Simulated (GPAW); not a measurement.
# How the form of the self-energy moves the gap of In2O3 (R-3c)

Wanted: the gap of In2O3 (R-3c) under several approximations, with cost.

Main program and level: GPAW 26.7.0; LDA and many-body steps on it, plane waves.

**What was measured.**

- Gap 3.08 eV: optical gap from linear extrapolation of the absorption edge; UV-visible absorption, Tauc-type extrapolation; powder (hydrothermally grown microspheres, annealed at 400 C) (“Fabrication and performance enhancement of an In2O3/BiVO4 heterojunction for N-butanol gas sensing applications”, 2024, pmc:11650617).

Report form: the programs' logs are mostly left out.

### Step 1. The starting structure

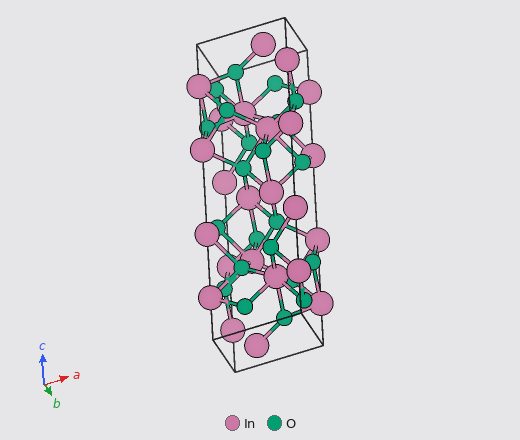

The cell as given, from a free direction (indium pink, oxygen teal). This picture shows the conventional cell, with its axes. Some periodic images of atoms are drawn too.

Structure file:

```xyz
10
Lattice="2.7435 1.5840 4.8367 -2.7435 1.5840 4.8367 0.0000 -3.1679 4.8367" Properties=species:S:1:pos:R:3 pbc="T T T"
In    0.0000    0.0000    5.1846
In    0.0000    0.0000    2.0704
In    0.0000    0.0000    9.3254
In    0.0000    0.0000   12.4396
O    -1.1084    1.5840    8.4642
O    -0.8176   -1.7519    8.4642
O     1.9259    0.1679    8.4642
O     1.1084   -1.5840    6.0458
O     0.8176    1.7519    6.0458
O    -1.9259   -0.1679    6.0458
```

The cell and positions come from the Crystallography Open Database and are kept as given unless a step says otherwise. This is not the form that In2O3 usually takes at ambient conditions.

### Step 2. Empty states on the mesh, 4×4×4 mesh, 160 bands

This step: GPAW 26.7.0; DFT, LDA, plane waves, PAW.

The sums over transitions need many empty states on a uniform mesh; this step solves for them.

File run.py:

```python
import json
import numpy as np
from gpaw.mpi import world
from gpaw import GPAW

calc = GPAW('gs.gpw').fixed_density(kpts={'size': (4, 4, 4), 'gamma': True},
    nbands=186,
    convergence={'bands': 160},
    txt='nscf.txt')
calc.write('full.gpw', mode='all')
res = {}
kpts = calc.get_ibz_k_points()
res['kpts'] = kpts
res['eigenvalues'] = [calc.get_eigenvalues(kpt=k) for k in range(len(kpts))]
res['n_electrons'] = calc.get_number_of_electrons()

if world.rank == 0:
    with open('result.json', 'w') as f:
        json.dump(res, f, default=lambda x: x.tolist())
```

Run with:

```
mpirun -n 4 gpaw python run.py
```

Run time: 2.5 min. Hardware: 4 MPI ranks of Arm Neoverse V1, shared host; peak memory 1.4 GiB; 10 min of CPU time.

Numbers from this step:

| Property | Result |
| --- | --- |
| gap | 1.190 eV |
| k of the valence top | 0.25, 0, 0 |
| k of the conduction bottom | 0, 0, 0 |
| least direct gap | 1.217 eV |
| k points computed | 14 |
| lowest point of the top converged band, above the valence top | 48.94 eV |

On this mesh the gap is 1.190 eV.

### Step 3. G0W0, Godby-Needs plasmon pole

G0W0 replaces the xc potential by the self-energy, built once from these orbitals. Only a window of levels is corrected, while the sums run over the empty bands that the input names.

This step: G0W0 with a vertex from the rALDA kernel on LDA, plane waves, PAW.

File run.py:

```python
import json
import numpy as np
from gpaw.mpi import world
from gpaw.response.g0w0 import G0W0

gw = G0W0('full.gpw',
    filename='gw',
    kpts=[0, 2],
    bands=(42, 46),
    ecut=65,
    nbands=150,
    integrate_gamma='WS',
    ppa=True,
    xc='rALDA',
    fxc_mode=None,
    fxc_modes=['GWP', 'GWS', 'GWG'],
    do_GW_too=True)
gw.calculate()
res = {mode: {k: v for k, v in r.items() if k != 'sigma_eskwn'}
       for mode, r in gw.all_results.items()}

if world.rank == 0:
    with open('result.json', 'w') as f:
        json.dump(res, f, default=lambda x: x.tolist())
```

Run with:

```
mpirun -n 4 gpaw python run.py
```

The job ended after 23 min (4 MPI ranks; peak memory 10 GiB).

Numbers from this step:

```
gap with the vertex in the polarisability    : 2.234 eV
gap with the vertex in the self-energy       : 2.783 eV
gap with the vertex in both                  : 2.583 eV
G0W0 gap on the points computed              : 2.459 eV
least direct G0W0 gap on the computed points : 2.459 eV
Z at the valence top                         : 0.7823
Z at the conduction bottom                   : 0.8392
starting gap on the mesh                     : 1.190 eV
k of the valence top                         : 0, 0, 0
k of the conduction bottom                   : 0, 0, 0
```

The gap on the mesh goes from 1.19 eV to 2.46 eV, a correction of +1.27 eV.

### Step 4. G0W0 with rALDA vertex

Edit run.py of step 3 so:

```diff
@@ -9,4 +9,4 @@
     bands=(42, 46),
-    ecut=65,
-    nbands=150,
+    ecut=39,
+    nbands=69,
     integrate_gamma='WS',
@@ -14,5 +14,3 @@
     xc='rALDA',
-    fxc_mode=None,
-    fxc_modes=['GWP', 'GWS', 'GWG'],
-    do_GW_too=True)
+    fxc_mode='GWG')
 gw.calculate()
```

Run with:

```
mpirun -n 4 gpaw python run.py
```

The job ended after 5.5 min (4 MPI ranks; peak memory 5.2 GiB).

Numbers from this step:

```yaml
quasiparticle_gap_on_the_points_computed: 3.060 eV
least_direct_quasiparticle_gap_on_the_computed_points: 3.067 eV
z_at_the_valence_top: 0.7671
z_at_the_conduction_bottom: 0.8438
starting_gap_on_the_mesh: 1.190 eV
k_of_the_valence_top: 0.25, 0, 0
k_of_the_conduction_bottom: 0, 0, 0
```

Against G0W0 in GPAW (4×4×4 mesh, 150 bands, screening to 65 eV, Godby-Needs plasmon pole), the gap moves by +0.601 eV.

### Step 5. Side by side

Times are wall times on 4 MPI ranks of Arm Neoverse V1, shared host, good to a factor of about two.

| run | mesh | bands | screening cutoff (eV) | DFT gap (eV) | gap on the mesh (eV) | direct (eV) | time |
| --- | --- | --- | --- | --- | --- | --- | --- |
| G0W0, Godby-Needs plasmon pole | 4×4×4 | 150 | 65 | 1.190 | 2.459 | 2.459 | 23 min |
| G0W0 with rALDA vertex | 4×4×4 | 69 | 39 | 1.190 | 3.060 | 3.067 | 5.5 min |

### Step 6. Outcome

```json
{
  "G0W0, Godby-Needs plasmon pole": "2.459 eV",
  "G0W0 with rALDA vertex": "3.060 eV",
  "known limits": "not at the basis limit; no spin-orbit coupling"
}
```

What this shows: G0W0 with rALDA vertex: +0.601 eV against G0W0, Godby-Needs plasmon pole, at other bands or cutoff, so not like for like. With the rALDA kernel as a vertex the gap is 2.23 eV (in the polarisability), 2.78 eV (in the self-energy) and 2.58 eV (in both), against 2.46 eV without. Against experiment, by G0W0, Godby-Needs plasmon pole: the gap of 2.46 eV lies −0.62 eV from the measured 3.08 eV (optical, 2024). An exciton line or allowed optical edge lies below the quasiparticle gap by the binding energy; a forbidden edge can push the onset above it. These are gaps on the mesh, at modest bands and cutoff. The calculation has static nuclei and no excitons; a measured gap holds zero-point and thermal motion, which mostly lowers it. Bands and cutoff are finite, so the gap is not at the basis limit. The miss can reach some tenths of an eV and take either sign; the mesh is an error of its own. These stock PAW sets were not made for GW. In the G0W0 runs levels were corrected at 2 k points alone, so a gap called «on the mesh» is the least over those, and an edge elsewhere would be missed. Mesh or cutoff lie under what a gap needs, so these runs test behaviour and cost; their gaps are not to be quoted. The many-body steps are scalar-relativistic: spin-orbit coupling is not in them.

[Paths, hosts, dates, memory and timing lines, banners, echoed tables and standing remarks are left out of the program output.]

[Logs are printed without paths, hosts, clocks, repeated set-up lines and the standing remarks that a program may print on its own settings, such as how far it seeks lower states.]

[Runs of the session that timed out or met a known fault of the program may be left out.]

[Hosts, paths, dates, database ids (printed as entryN), source tags and the programs' standing remarks are cut or masked in the printed files.]
